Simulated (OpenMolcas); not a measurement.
# Run report: Cr⁴⁺, multiconfigurational calculation

- system: Cr⁴⁺, among 4 point charges of −2 e at 2.1 Å, tetrahedron (Td), whose field is part of the energies.
- method: state-averaged CASSCF, active space 2 electrons in the shell 3d, basis ANO-RCC-VTZP, DKH2 scalar Hamiltonian, spin-orbit coupling by RASSI with atomic mean-field integrals (OpenMolcas)

**Output (extracts)**
```
--- SEWARD ---
Basis set label: CR.ANO-RCC...6S5P3D2F1G.

      Electronic valence basis set:
      ------------------
      Associated Effective Charge  24.000000 au
      Associated Actual Charge     24.000000 au
      Nuclear Model: Point charge

      Shell  nPrim  nBasis  Cartesian Spherical Contaminant
         s      21       6        X
         p      15       5        X
         d      10       3                 X
         f       6       2                 X
         g       4       1                 X
                  Relativistic Douglas-Kroll-Hess integrals:
                    - DKH order of Hamiltonian: 2
                    - DKH order of Properties : 0
                  Atomic mean-field integrals
--- RASSCF ---
Wave function specifications:
      -----------------------------

      Number of closed shell electrons          18
      Number of electrons in active shells       2
      Max number of holes in RAS1 space          0
      Max nr of electrons in RAS3 space          0
      Number of inactive orbitals                9
      Number of active orbitals                  5
      Number of secondary orbitals              45
      Spin quantum number                      1.0
      State symmetry                             1
Orbital specifications:
      -----------------------

      Symmetry species                           1
                                                 a
      Frozen orbitals                            0
      Inactive orbitals                          9
      Active orbitals                            5
      RAS1 orbitals                              0
      RAS2 orbitals                              5
      RAS3 orbitals                              0
      Secondary orbitals                        45
      Deleted orbitals                           0
      Number of basis functions                 59
      Number of CSFs                            10
      Number of root(s) required                10
      Iter CI   SX   CI       RASSCF       Energy    max ROT     max BLB   max BLB  Level Ln srch  Step   QN
          iter iter root      energy       change     param      element    value   shift minimum  type update
 Nr of preliminary CI iterations:   1
      Total energies have been shifted. Add                -1000.00 au
        1   1   11    0   -53.58639607    0.00E+00  -2.90E-01*   7  21 1 -5.93E-01*  0.00   0.00    SX    NO
        2   1   13    0   -54.02764951   -4.41E-01*  2.29E-02    8  22 1  1.75E-01*  0.00   0.00    SX    NO
        3   1   12    0   -54.04279052   -1.51E-02*  1.73E-02    7  21 1 -4.07E-02*  0.00   0.00    SX    NO
        4   1   11    0   -54.04419866   -1.41E-03*  8.46E-03    9  23 1  1.68E-02*  0.00   0.00    SX    NO
        5   1   11    0   -54.04438748   -1.89E-04* -3.03E-03    9  23 1 -6.13E-03*  0.00   0.70    QN   YES
        6   1    8    0   -54.04443196   -4.45E-05* -4.47E-04    7  21 1 -2.76E-04*  0.00   1.00    QN   YES
        7   1    8    0   -54.04443211   -1.41E-07*  1.90E-04    7  21 1  1.41E-04*  0.00   0.60    QN   YES
        8   1    7    0   -54.04443223   -1.20E-07*  2.23E-05    7  21 1  2.17E-05   0.00   0.97    QN   YES
        9   1    6    0   -54.04443223   -1.42E-09  -5.82E-06    9  23 1 -9.63E-06   0.00   0.74    QN   YES
      Convergence after  9 iterations
       10   1    6    0   -54.04443223   -2.73E-10  -5.82E-06    7  11 1  1.90E-06   0.00   0.74    QN   YES
      Natural orbitals and occupation numbers for root  1
      sym 1:  -0.000000  -0.000000   1.000000  -0.000000   1.000000
      Natural orbitals and occupation numbers for root  2
      sym 1:   0.278183  -0.000000   0.721817   0.721817   0.278183
      Natural orbitals and occupation numbers for root  3
      sym 1:   0.000000   0.851092   0.148908   0.148908   0.851092
::    RASSCF root number  1 Total energy:  -1054.07564858
::    RASSCF root number  2 Total energy:  -1054.07119957
::    RASSCF root number  3 Total energy:  -1054.07119957
::    RASSCF root number  4 Total energy:  -1054.07119957
::    RASSCF root number  5 Total energy:  -1054.06765465
::    RASSCF root number  6 Total energy:  -1054.06765465
::    RASSCF root number  7 Total energy:  -1054.06765465
::    RASSCF root number  8 Total energy:  -1053.98403702
::    RASSCF root number  9 Total energy:  -1053.98403702
::    RASSCF root number 10 Total energy:  -1053.98403702
--- RASSCF ---
Wave function specifications:
      -----------------------------

      Number of closed shell electrons          18
      Number of electrons in active shells       2
      Max number of holes in RAS1 space          0
      Max nr of electrons in RAS3 space          0
      Number of inactive orbitals                9
      Number of active orbitals                  5
      Number of secondary orbitals              45
      Spin quantum number                      0.0
      State symmetry                             1
Orbital specifications:
      -----------------------

      Symmetry species                           1
                                                 a
      Frozen orbitals                            0
      Inactive orbitals                          9
      Active orbitals                            5
      RAS1 orbitals                              0
      RAS2 orbitals                              5
      RAS3 orbitals                              0
      Secondary orbitals                        45
      Deleted orbitals                           0
      Number of basis functions                 59
      Number of CSFs                            15
      Number of root(s) required                15
      Iter CI   SX   CI       RASSCF       Energy    max ROT     max BLB   max BLB  Level Ln srch  Step   QN
          iter iter root      energy       change     param      element    value   shift minimum  type update
 Nr of preliminary CI iterations:   1
      Total energies have been shifted. Add                -1000.00 au
        1   1   11    0   -53.96020053    0.00E+00  -1.45E-02   13  30 1 -7.72E-03*  0.00   0.00    SX    NO
        2   1   11    0   -53.96068646   -4.86E-04*  4.46E-03    7  21 1 -7.95E-03*  0.00   0.00    SX    NO
        3   1   10    0   -53.96073607   -4.96E-05* -2.20E-03    7  21 1  2.57E-03*  0.00   0.00    SX    NO
        4   1   10    0   -53.96074520   -9.12E-06*  1.13E-03    7  21 1 -1.24E-03*  0.00   0.00    SX    NO
        5   1    9    0   -53.96074723   -2.03E-06*  4.81E-04    7  21 1  5.39E-04*  0.00   0.65    QN   YES
        6   1    7    0   -53.96074812   -8.90E-07* -6.34E-05    7  21 1  4.80E-05   0.00   0.98    QN   YES
        7   1    7    0   -53.96074813   -5.99E-09   2.05E-05    7  21 1 -3.34E-05   0.00   0.65    QN   YES
      Convergence after  7 iterations
        8   1    7    0   -53.96074813   -2.50E-09   2.05E-05    9  13 1 -3.39E-07   0.00   0.65    QN   YES
      Natural orbitals and occupation numbers for root  1
      sym 1:   0.006700   0.365340   0.677436   0.273087   0.677436
      Natural orbitals and occupation numbers for root  2
      sym 1:   0.064745   0.156998   0.677436   0.423384   0.677436
      Natural orbitals and occupation numbers for root  3
      sym 1:   0.561296   0.408330   0.001851   0.447819   0.580703
::    RASSCF root number  1 Total energy:  -1054.00022603
::    RASSCF root number  2 Total energy:  -1054.00022603
::    RASSCF root number  3 Total energy:  -1053.99727602
::    RASSCF root number  4 Total energy:  -1053.99727602
::    RASSCF root number  5 Total energy:  -1053.99727602
::    RASSCF root number  6 Total energy:  -1053.96036434
::    RASSCF root number  7 Total energy:  -1053.95933960
::    RASSCF root number  8 Total energy:  -1053.95933960
::    RASSCF root number  9 Total energy:  -1053.95933960
::    RASSCF root number 10 Total energy:  -1053.95819326
::    RASSCF root number 11 Total energy:  -1053.95819326
::    RASSCF root number 12 Total energy:  -1053.95661038
::    RASSCF root number 13 Total energy:  -1053.95661038
::    RASSCF root number 14 Total energy:  -1053.95661038
::    RASSCF root number 15 Total energy:  -1053.79434102
--- RASSI ---
SPIN-FREE ENERGIES:
  (Shifted by EMIN (a.u.) =      -1054.0756485790)

 SF State       Relative EMIN(au)   Rel lowest level(eV)    D:o, cm**(-1)      L_eff

     1             0.0000000000        0.0000000000              0.0000         3.0
     2             0.0044490126        0.1210637995            976.4454         3.0
     3             0.0044490126        0.1210637995            976.4454         3.0
     4             0.0044490126        0.1210637995            976.4454         3.0
     5             0.0079939298        0.2175259105           1754.4648         3.0
     6             0.0079939298        0.2175259105           1754.4648         3.0
     7             0.0079939298        0.2175259105           1754.4648         3.0
    11             0.0754225501        2.0523521430          16553.3364         2.0
    12             0.0754225501        2.0523521430          16553.3364         2.0
    13             0.0783725588        2.1326259688          17200.7885         2.0
    14             0.0783725588        2.1326259688          17200.7885         2.0
    15             0.0783725588        2.1326259688          17200.7885         2.0
    10             0.0916115605        2.4928775562          20106.4135         1.0
     8             0.0916115605        2.4928775562          20106.4135         1.0
     9             0.0916115605        2.4928775562          20106.4135         1.0
    16             0.1152842407        3.1370440025          25301.9662         4.0
    17             0.1163089804        3.1649285890          25526.8706         4.0
    18             0.1163089804        3.1649285890          25526.8706         4.0
    19             0.1163089804        3.1649285890          25526.8706         4.0
    20             0.1174553143        3.1961219250          25778.4618         4.0
    21             0.1174553143        3.1961219250          25778.4618         4.0
    22             0.1190382035        3.2391945337          26125.8658         4.0
    23             0.1190382035        3.2391945337          26125.8658         4.0
    24             0.1190382035        3.2391945337          26125.8658         4.0
    25             0.2813075572        7.6547685931          61739.8724         0.0
     Dipole printing threshold changed to   1.00000000E+00

++ Dipole transition strengths (spin-free states):
   -----------------------------------------------
     for osc. strength at least  1.00000000E+00

  ( Max oscillator strength is only    4.0119560774396852E-006 )
--
Eigenvalues of complex Hamiltonian:
   -----------------------------------
  (Shifted by EMIN (a.u.) =      -1054.0756485790)

 SO State       Relative EMIN(au)   Rel lowest level(eV)    D:o, cm**(-1)     J-value

     1            -0.0009671438        0.0000000000              0.0000         2.1
     2            -0.0009671438        0.0000000000              0.0000         1.9
     3            -0.0009671438        0.0000000000              0.0000         2.1
     4             0.0030922795        0.1104625340            890.9404         1.5
     5             0.0030922795        0.1104625340            890.9404         2.1
     6             0.0037075057        0.1272036925           1025.9670         2.4
     7             0.0042693504        0.1424922654           1149.2776         2.5
     8             0.0042693504        0.1424922654           1149.2776         2.5
     9             0.0042693504        0.1424922654           1149.2776         2.6
    10             0.0043811678        0.1455349722           1173.8187         2.5
    11             0.0043811678        0.1455349722           1173.8187         2.4
    12             0.0043811678        0.1455349722           1173.8187         2.6
    13             0.0075741934        0.2324216252           1874.6068         2.6
    14             0.0075741934        0.2324216252           1874.6068         2.9
    15             0.0075741934        0.2324216252           1874.6068         2.6
    16             0.0085166023        0.2580658768           2081.4417         2.7
    17             0.0085166023        0.2580658768           2081.4417         3.3
    18             0.0095235537        0.2854664200           2302.4420         1.8
    19             0.0095235537        0.2854664200           2302.4420         3.6
    20             0.0095235537        0.2854664200           2302.4420         3.6
    21             0.0101955137        0.3037513841           2449.9201         3.2
    22             0.0752437963        2.0738053261          16726.3680         1.2
    23             0.0752437963        2.0738053261          16726.3680         1.9
    24             0.0781143375        2.1519167310          17356.3789         1.8
    25             0.0781143375        2.1519167310          17356.3789         1.6
    26             0.0781143375        2.1519167310          17356.3789         1.2
    27             0.0900632373        2.4770628586          19978.8593         0.0
    28             0.0908712156        2.4990490706          20156.1901         0.7
    29             0.0908712156        2.4990490706          20156.1901         0.6
    30             0.0908712156        2.4990490706          20156.1901         1.0
    31             0.0926024429        2.5461581644          20536.1505         1.3
    32             0.0926024429        2.5461581644          20536.1505         1.8
    33             0.0926753222        2.5481413096          20552.1457         1.7
    34             0.0926753222        2.5481413096          20552.1457         1.1
    35             0.0926753222        2.5481413096          20552.1457         1.8
    36             0.1153049733        3.1639254880          25518.7800         3.2
    37             0.1163290530        3.1917921147          25743.5395         3.6
    38             0.1163290530        3.1917921147          25743.5395         2.5
    39             0.1163290530        3.1917921147          25743.5395         3.3
    40             0.1174772463        3.2230360483          25995.5389         2.8
    41             0.1174772463        3.2230360483          25995.5389         3.5
Weights of the five most important spin-orbit-free states for each spin-orbit state.

 SO State  Total energy (au)           Spin-free states, spin, and weights
 -------------------------------------------------------------------------------------------------------
    1        -0.000967       1 1.0  0.8284    2 1.0  0.0741    3 1.0  0.0682    4 1.0  0.0227    6 1.0  0.0029
    2        -0.000967       1 1.0  0.8284    3 1.0  0.0763    4 1.0  0.0678    2 1.0  0.0209    7 1.0  0.0032
    3        -0.000967       1 1.0  0.8284    4 1.0  0.0745    2 1.0  0.0700    3 1.0  0.0205    6 1.0  0.0028
    4         0.003092       4 1.0  0.3204    2 1.0  0.2631    7 1.0  0.1535    5 1.0  0.1401    3 1.0  0.1047
    5         0.003092       3 1.0  0.3541    2 1.0  0.1957    6 1.0  0.1901    4 1.0  0.1384    5 1.0  0.0671
    6         0.003708       3 1.0  0.3333    4 1.0  0.3333    2 1.0  0.3333    1 1.0  0.0000    6 1.0  0.0000
    7         0.004269       4 1.0  0.3213    3 1.0  0.2118    1 1.0  0.1571    2 1.0  0.1097    7 1.0  0.0857
    8         0.004269       4 1.0  0.2850    2 1.0  0.2228    1 1.0  0.1571    3 1.0  0.1351    5 1.0  0.0844
    9         0.004269       2 1.0  0.3104    3 1.0  0.2959    1 1.0  0.1571    7 1.0  0.0786    6 1.0  0.0734
   10         0.004381       4 1.0  0.4468    3 1.0  0.2848    2 1.0  0.1845    7 1.0  0.0346    5 1.0  0.0252
   11         0.004381       4 1.0  0.3769    3 1.0  0.3281    2 1.0  0.2111    7 1.0  0.0348    6 1.0  0.0303
   12         0.004381       2 1.0  0.5205    3 1.0  0.3032    4 1.0  0.0924    5 1.0  0.0399    6 1.0  0.0295
```

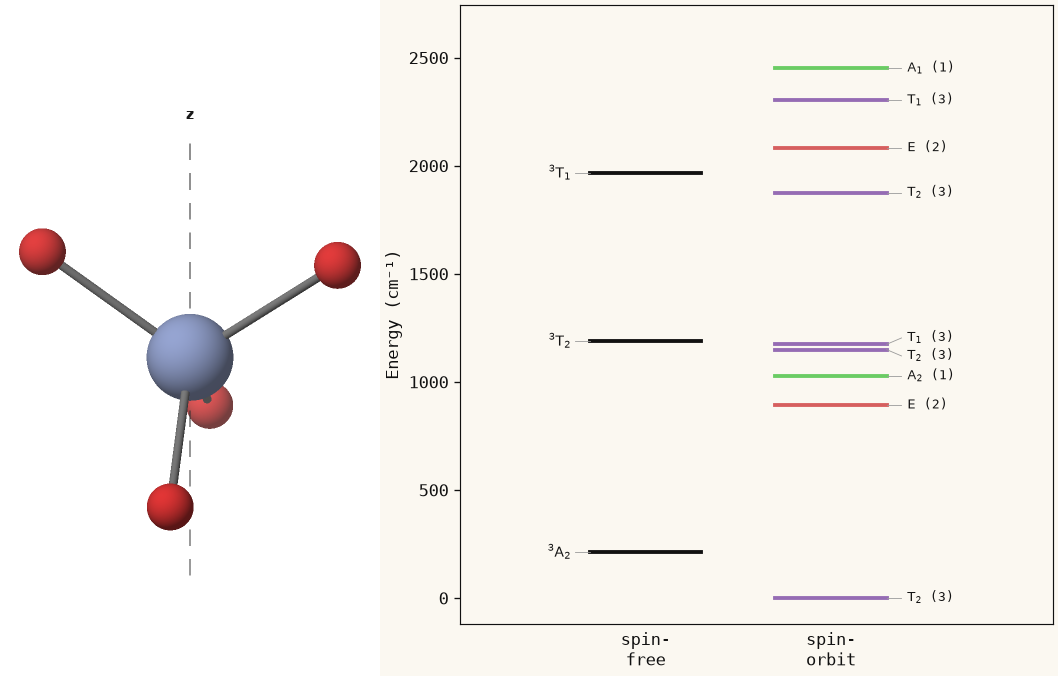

Cr⁴⁺ (3d²) among 4 point charges of −2 e at 2.1 Å, arranged as: tetrahedron (Td), with its levels. Labels give the representation in O, Td, D4 or D3 as the site allows (double group for half-integer spin) where it could be assigned and, in brackets, the degeneracy; spin-free states, where drawn, share the zero of the spin-orbit levels. The ground level is T₂, 3-fold degenerate, 100 % from states of spin multiplicity 3. The next level lies at 891 cm⁻¹ (E). The lowest spin-free state is ³A₂, from the free-ion F term; of the same spin there follow at 976 cm⁻¹ (³T₂) and 1,750 cm⁻¹ (³T₁) above it. A ligand-field fit to the spin-free states gives |10Dq| = 977 cm⁻¹, B = 1,260 and C = 4,730 cm⁻¹ (rms misfit 30 cm⁻¹).

**Input file**
```
&GATEWAY
Coord
1

Cr 0.0 0.0 0.0
Basis=ANO-RCC-VTZP
Group=NoSym
NoMove
AngMom=0.0 0.0 0.0
AMFI
XField
4 Angstrom 0
1.212436 1.212436 1.212436 -2.000000
1.212436 -1.212436 -1.212436 -2.000000
-1.212436 1.212436 -1.212436 -2.000000
-1.212436 -1.212436 1.212436 -2.000000
&SEWARD
&RASSCF
FileOrb=start.orb
Symmetry=1
Spin=3
nActEl=2 0 0
Inactive=9
Ras2=5
CIRoot=10 10 1
SDav=10
CIMx=300
Iter=120 100
PrWF=0.3
OrbListing=Nothing
MaxOrb=0
>>> COPY $Project.JobIph JOB001
&RASSCF
FileOrb=start.orb
Symmetry=1
Spin=1
nActEl=2 0 0
Inactive=9
Ras2=5
CIRoot=15 15 1
SDav=15
CIMx=300
Iter=120 100
PrWF=0.3
OrbListing=Nothing
MaxOrb=0
>>> COPY $Project.JobIph JOB002
&RASSI
NrOfJobIphs=2 10 15
1 2 3 4 5 6 7 8 9 10
1 2 3 4 5 6 7 8 9 10 11 12 13 14 15
IphNames
JOB001
JOB002
EJob
SpinOrbit
DIPRint=1.0
SOCoupling=1000.0
Subsets=2
Property=9
'ANGMOM' 1 'ANGMOM' 2 'ANGMOM' 3 'MLTPL  1' 1 'MLTPL  1' 2 'MLTPL  1' 3
'AMFI' 1 'AMFI' 2 'AMFI' 3
SOProperty=3
'ANGMOM' 1 'ANGMOM' 2 'ANGMOM' 3
```

The file start.orb holds starting orbitals from an earlier step. A driver script formed the levels outside the program, from RASSI's spin-orbit matrix and the active-space energies, averaged over the components of each term or state.

Command:
```bash
OMP_NUM_THREADS=1 MOLCAS_MEM=1689 MOLCAS_PROJECT=a pymolcas a.inp > a.log  # once for each step of the input, in one work folder
```

**Key numbers**

```
                                 quantity                                                                 value
                                  outcome                                                             converged
      energy of the lowest spin-free term                                                   −1054.07565 hartree
    energy of the lowest spin-orbit level                                                   −1054.07662 hartree
largest spread among components of a term                                                              0.0 cm⁻¹
                                 hardware  1 thread of Arm Neoverse V2, 24 GiB of memory available, shared host
                                wall time                                                                 5.4 s
```

**Notes**

Without dynamic correlation the splittings between terms come out too large, often by 20 to 50 %. Caveats: point charges lack covalency, field too small at true ligand charges.
